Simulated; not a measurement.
## What a change does: single-point calculation on ZnAgF3

System: ZnAgF3 (P4mm, 5 atoms in the cell).
Method of run 1: DFT r2SCAN, scalar-relativistic, plane waves, PAW, no spin polarisation.

The structure derives from an entry of the Crystallography Open Database. Text and figures count atoms from 1; the logs count them from 0 in places.

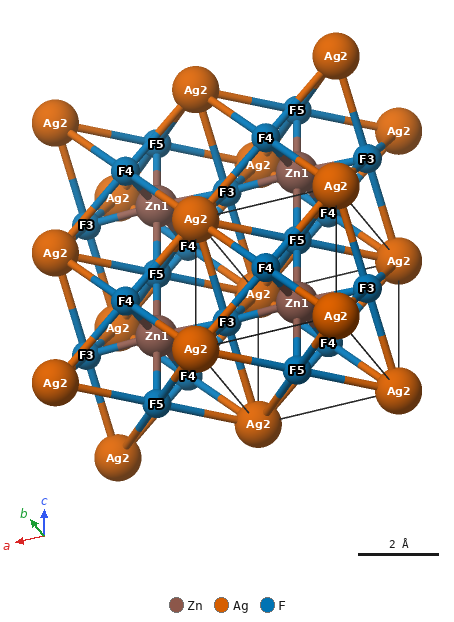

Fig. 1: The structure as given in the input (ball-and-stick view of the cell of the calculation, set on other vectors, repeated 2 × 1 × 2, seen at an oblique angle; atoms are numbered from 1 in the order of the input). An atom can appear more than once, as a periodic image.

## Input, run 1
```yaml
crystal:
  lattice:
    - [3.89, 0.0, 0.0]
    - [0.0, 3.89, 0.0]
    - [0.0, 0.0, 3.89]
  atoms:
    - { symbol: Zn, position: [0.5, 0.5192802057, 0.5] }
    - { symbol: Ag, position: [0.0, 0.0, 0.0] }
    - { symbol: F, position: [0.5, 0.5, 0.0] }
    - { symbol: F, position: [0.0, 0.5, 0.5] }
    - { symbol: F, position: [0.5, 0.0, 0.5] }
basis:
  ecutwfc: 500
kpoints:
  mp_grid: { grid: [8, 8, 8] }
hamiltonian:
  xc: r2scan
scf:
  occupations: { method: gaussian, width: 0.05 }
output:
  forces: true
  stress: true
  eigenvalues: true
```

Launched with:
```bash
dft run input.yaml --threads 1 --pin off --max-ram 2560MiB --backend cpu --events-out ev --progress --plain --runs-dir out
```

Hardware: 1 thread of Arm Neoverse V1, 24 GiB of memory available, shared host.

## Output, shortened to warnings, some set-up lines, iterations and results (run 1)
```
Basis set: ecut = 500 eV, 1503 PW (Γ), exchange–correlation on 120×120×120 points (64 copies of the dense FFT grid, shifted against one another)
Symmetry: 8 space group operations
k-points: 75 of 512 (time reversal used)
Initial density: superposition of atomic densities (neutral atoms: chi_scale 0, normalization atom), corrected by the library's trained network
[...]
SCF iter   1: F=—  HF=-13359.985944 eV  |F-HF|=—  |Δ(HF+E_count)|=         —  Δρ=1.48e-2  dr2=7.50e-2  dr2_τ=1.00e-1  ethr=1.77e-3  ⟨swp⟩=5.8  Hψ=9634  notcnv=0  defer=16
SCF iter   2: F=—  HF=-13360.012576 eV  |F-HF|=—  |Δ(HF+E_count)|=   2.66e-2  Δρ=5.30e-3  dr2=9.25e-3  dr2_τ=1.60e-3  ethr=1.44e-4  ⟨swp⟩=2.0  Hψ=4801  notcnv=0  defer=76
SCF iter   3: F=—  HF=-13360.012061 eV  |F-HF|=—  |Δ(HF+E_count)|=   5.16e-4  Δρ=3.54e-3  dr2=3.26e-3  dr2_τ=3.07e-4  ethr=1.78e-5  ⟨swp⟩=2.0  Hψ=3904  notcnv=0  defer=1
SCF iter   4: F=—  HF=-13360.011457 eV  |F-HF|=—  |Δ(HF+E_count)|=   6.04e-4  Δρ=5.46e-4  dr2=1.63e-4  dr2_τ=3.00e-5  ethr=6.28e-6  ⟨swp⟩=2.0  Hψ=3271  notcnv=0  defer=1
SCF iter   5: F=—  HF=-13360.011438 eV  |F-HF|=—  |Δ(HF+E_count)|=   1.87e-5  Δρ=2.20e-4  dr2=1.78e-5  dr2_τ=2.53e-6  ethr=3.14e-7  ⟨swp⟩=2.0  Hψ=3812  notcnv=0  defer=1
SCF iter   6: F=—  HF=-13360.011459 eV  |F-HF|=—  |Δ(HF+E_count)|=   2.08e-5  Δρ=4.80e-5  dr2=1.56e-6  dr2_τ=9.32e-8  ethr=3.42e-8  ⟨swp⟩=2.0  Hψ=3670  notcnv=0  defer=1
SCF iter   7: F=—  HF=-13360.011459 eV  |F-HF|=—  |Δ(HF+E_count)|=   2.83e-7  Δρ=1.86e-5  dr2=1.46e-7  dr2_τ=1.37e-8  ethr=3.01e-9  ⟨swp⟩=2.0  Hψ=3843  notcnv=0  defer=1
SCF iter   8: F=-13360.011459 eV  HF=-13360.011459 eV  |F-HF|=1.63e-8  |Δ(HF+E_count)|=   4.35e-9  Δρ=6.08e-6  dr2=3.00e-8  dr2_τ=1.08e-9  ethr=1.92e-10  ⟨swp⟩=4.5  Hψ=8528  …
SCF 1 converged in 8 iterations: F = -13360.011459 eV  dr2 = 3.00e-8
SCF converged after 8 iterations
Free energy (F): -13360.011459 eV
Harris-Foulkes:  -13360.011459 eV  (|F-HF|=1.63e-8)
Internal energy: -13360.011459 eV  (E = F + TS)
E sigma→0 (E₀):  -13360.011459 eV
Fermi energy:    8.377473 eV
--- Per-component energies (eV) ---
  E_band       = -375.254875
  E_kinetic    = 1287.281554
  E_local      = -5650.908324  (includes V_loc(G=0)·N_el)
  E_nonlocal   = 936.707348
  E_hartree    = 2367.696995
  E_xc         = -536.626163
  E_vxc        = -659.093474  (∫ρ·V_xc dr)
  E_paw        = -6397.171707  (= ΣΔE_a)
  E_vpaw       = -1071.010512  (= ΣTr[D̂ρ^β])
  E_aug_tail   = 0.003318  (compensation charges beyond the density's cutoff)
  E_vtau       = 46.368703  (kinetic-family band-sum trace: ∫τ·v_τ [+ j·A + Jᵃ·Aᵃ] dr)
  E_ewald      = -5366.208375
  E_core_change = -0.786104  (= ΣΔE_core)
  E_smearing   = -0.000000  (= −TS)
  E_closure    = -0.000000  (closes the sum)
  Σ components = -13360.011459   (vs F -13360.011459, Δ=0.00e0)
--- Forces (eV/Å), atoms counted from 1 ---
  atom   1  Zn     0.00000000    -1.02573970     0.00000000
  atom   2  Ag    -0.00000000     0.07881206     0.00000000
  atom   3  F     -0.00000000    -0.06464310     0.00000000
  atom   4  F     -0.00000000    -0.06464310     0.00000000
  atom   5  F      0.00000000     1.07669295     0.00000000
  max |Σ_I F_I| component: 4.79e-4 eV/Å
--- Stress (GPa, compression-positive) ---
        8.339045      -0.000000       0.000000
       -0.000000       9.616887       0.000000
        0.000000       0.000000       8.339045
  P = ⅓ Tr σ = 8.7650 GPa (87.650 kbar)
```

Run 2 used a changed input.

## The two runs side by side

| quantity | run 1 | run 2 |
| --- | --- | --- |
| outcome | converged | converged |
| free energy per atom (eV) | −2672.0023 | −2672.0080 |
| gap on the mesh (eV) | 1.85 | 1.85 |
| pressure (GPa) | 8.76 | 8.50 |
| largest force (eV/Å) | 1.077 | 0.524 |
| SCF iterations | 8 | 8 |
| irreducible k-points | 75 | 75 |
| plane waves at Γ | 1503 | 1503 |
| wall time (shared host) | 31 s | 30 s |

What was changed in the input?

The change (lines with − go, lines with + come):
```diff
-    - { symbol: Zn, position: [0.5, 0.5192802057, 0.5] }
+    - { symbol: Zn, position: [0.5, 0.5096401028, 0.5] }
```

With the same functional and potentials, run 2 lies 5.7 meV per atom lower. The pressure goes from 8.76 to 8.50 GPa. The largest force goes from 1.077 to 0.524 eV/Å. The number of SCF iterations is the same.

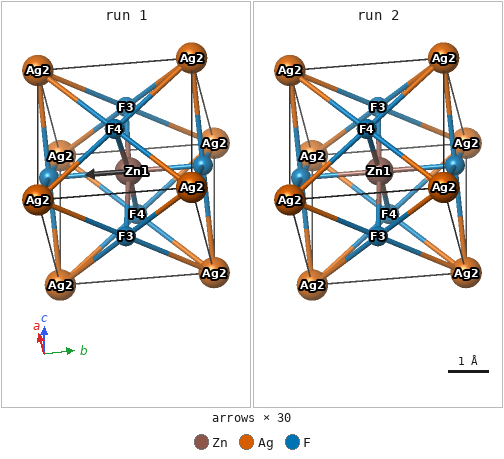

Fig. 2: The two input geometries at one scale (ball-and-stick view of the cell of the calculation, seen at an oblique angle). The black arrows on the first give the shifts of the atoms relative to the cell, magnified 30 times. The atom that moves furthest is the Zn atom (0.038 Å). Ag and F stay in place. The cell stays as it was. Among the contacts that change: F–Zn 2.020 → 1.982 Å, F–Zn 1.870 → 1.908 Å.

## Output, shortened to warnings, some set-up lines, iterations and results (run 2)
```
Basis set: ecut = 500 eV, 1503 PW (Γ), exchange–correlation on 120×120×120 points (64 copies of the dense FFT grid, shifted against one another)
Symmetry: 8 space group operations
k-points: 75 of 512 (time reversal used)
Initial density: superposition of atomic densities (neutral atoms: chi_scale 0, normalization atom), corrected by the library's trained network
[...]
SCF iter   1: F=—  HF=-13360.014542 eV  |F-HF|=—  |Δ(HF+E_count)|=         —  Δρ=1.48e-2  dr2=7.51e-2  dr2_τ=9.99e-2  ethr=1.77e-3  ⟨swp⟩=5.8  Hψ=9604  notcnv=0  defer=14
SCF iter   2: F=—  HF=-13360.041015 eV  |F-HF|=—  |Δ(HF+E_count)|=   2.65e-2  Δρ=5.31e-3  dr2=9.26e-3  dr2_τ=1.60e-3  ethr=1.44e-4  ⟨swp⟩=2.0  Hψ=4800  notcnv=0  defer=76
SCF iter   3: F=—  HF=-13360.040506 eV  |F-HF|=—  |Δ(HF+E_count)|=   5.10e-4  Δρ=3.53e-3  dr2=3.26e-3  dr2_τ=3.07e-4  ethr=1.78e-5  ⟨swp⟩=2.0  Hψ=3893  notcnv=0  defer=1
SCF iter   4: F=—  HF=-13360.039908 eV  |F-HF|=—  |Δ(HF+E_count)|=   5.98e-4  Δρ=5.46e-4  dr2=1.64e-4  dr2_τ=3.01e-5  ethr=6.26e-6  ⟨swp⟩=2.0  Hψ=3259  notcnv=0  defer=1
SCF iter   5: F=—  HF=-13360.039887 eV  |F-HF|=—  |Δ(HF+E_count)|=   2.03e-5  Δρ=2.19e-4  dr2=1.78e-5  dr2_τ=2.54e-6  ethr=3.16e-7  ⟨swp⟩=2.0  Hψ=3812  notcnv=0  defer=1
SCF iter   6: F=—  HF=-13360.039900 eV  |F-HF|=—  |Δ(HF+E_count)|=   1.30e-5  Δρ=4.77e-5  dr2=1.56e-6  dr2_τ=9.35e-8  ethr=3.43e-8  ⟨swp⟩=2.0  Hψ=3675  notcnv=0  defer=1
SCF iter   7: F=—  HF=-13360.039900 eV  |F-HF|=—  |Δ(HF+E_count)|=   2.82e-7  Δρ=1.85e-5  dr2=1.44e-7  dr2_τ=1.35e-8  ethr=2.99e-9  ⟨swp⟩=2.0  Hψ=3804  notcnv=0  defer=1
SCF iter   8: F=-13360.039900 eV  HF=-13360.039900 eV  |F-HF|=1.63e-8  |Δ(HF+E_count)|=   3.63e-9  Δρ=6.04e-6  dr2=2.98e-8  dr2_τ=1.06e-9  ethr=1.92e-10  ⟨swp⟩=4.5  Hψ=8528  …
SCF 1 converged in 8 iterations: F = -13360.039900 eV  dr2 = 2.98e-8
SCF converged after 8 iterations
Free energy (F): -13360.039900 eV
Harris-Foulkes:  -13360.039900 eV  (|F-HF|=1.63e-8)
Internal energy: -13360.039900 eV  (E = F + TS)
E sigma→0 (E₀):  -13360.039900 eV
Fermi energy:    8.379791 eV
--- Per-component energies (eV) ---
  E_band       = -375.157978
  E_kinetic    = 1287.220521
  E_local      = -5648.941051  (includes V_loc(G=0)·N_el)
  E_nonlocal   = 936.709603
  E_hartree    = 2366.815223
  E_xc         = -536.602356
  E_vxc        = -659.060266  (∫ρ·V_xc dr)
  E_paw        = -6397.209317  (= ΣΔE_a)
  E_vpaw       = -1071.089005  (= ΣTr[D̂ρ^β])
  E_aug_tail   = 0.003334  (compensation charges beyond the density's cutoff)
  E_vtau       = 46.365931  (kinetic-family band-sum trace: ∫τ·v_τ [+ j·A + Jᵃ·Aᵃ] dr)
  E_ewald      = -5367.249753
  E_core_change = -0.786104  (= ΣΔE_core)
  E_smearing   = -0.000000  (= −TS)
  E_closure    = 0.000000  (closes the sum)
  Σ components = -13360.039900   (vs F -13360.039900, Δ=0.00e0)
--- Forces (eV/Å), atoms counted from 1 ---
  atom   1  Zn     0.00000000    -0.49814776     0.00000000
  atom   2  Ag    -0.00000000     0.03946272     0.00000000
  atom   3  F     -0.00000000    -0.03258420     0.00000000
  atom   4  F      0.00000000    -0.03258420     0.00000000
  atom   5  F      0.00000000     0.52368994     0.00000000
  max |Σ_I F_I| component: 1.64e-4 eV/Å
--- Stress (GPa, compression-positive) ---
        8.392652      -0.000000       0.000000
       -0.000000       8.710802       0.000000
        0.000000       0.000000       8.392652
  P = ⅓ Tr σ = 8.4987 GPa (84.987 kbar)
```

For run 1: The cell is under a pressure of 8.8 GPa at this level, so it is not at its equilibrium volume. For run 2: The cell is under a pressure of 8.5 GPa at this level, so it is not at its equilibrium volume.
